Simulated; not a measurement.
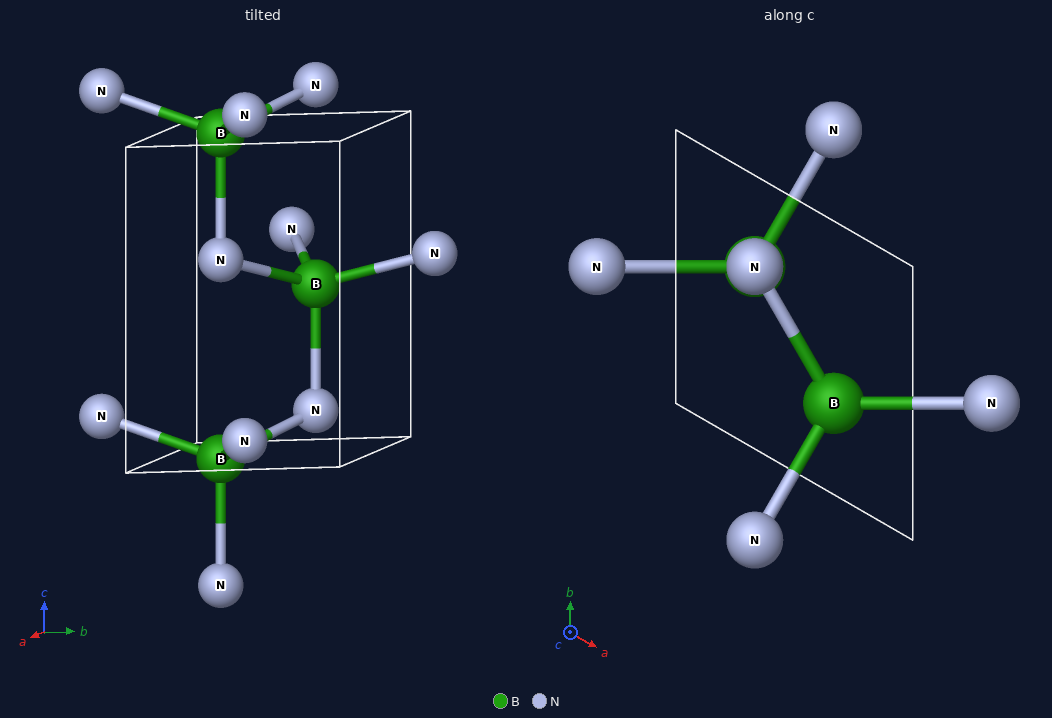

Crystal structure, ball-and-stick style, seen slightly off an axis and along the c axis. The conventional unit cell is outlined; an atom on or near a face, edge or corner is repeated at each equivalent position. A few atoms beyond the faces are included.

BN, space group P6_3mc (No. 186), a = 2.63 Å, b = 2.63 Å, c = 3.97 Å, α = 90.00°, β = 90.00°, γ = 120.00°.

The calculation used an electronic-structure code, DFT PBEsol, scalar-relativistic, plane waves, PAW, with cutoff 420 eV, a 12×12×6 grid in reciprocal space, Gaussian smearing of 0.02 eV, no spin polarisation.

Classify it as metallic or gapped, with the value.

An insulator at this level, with a gap of 5.16 eV on the k-mesh (the true edges may lie between mesh points, so the gap can be somewhat smaller).

Give the pressure and its sign.

The computed pressure is -1.1 GPa (stretched: it would shrink). The stress isn't hydrostatic: its largest component is 53.5 GPa.

It goes back to a structure listed in the Materials Project. The cell was then strained or its atoms displaced on purpose. A calculation with the program used it as input.

At this level of theory the cell isn't at rest (forces up to 1.0 eV/Å), so its distances can differ from those at equilibrium, the more so the softer the solid.

Time and hardware: the PBEsol single point behind this (4 atoms in its input) took 5.9 s of wall time on one thread (processor not recorded). Launch command: `dft run input.yaml --threads 1 --pin off --max-ram 1331MiB --backend cpu --events-out ev --progress --plain --runs-dir out`. The program was a development build.
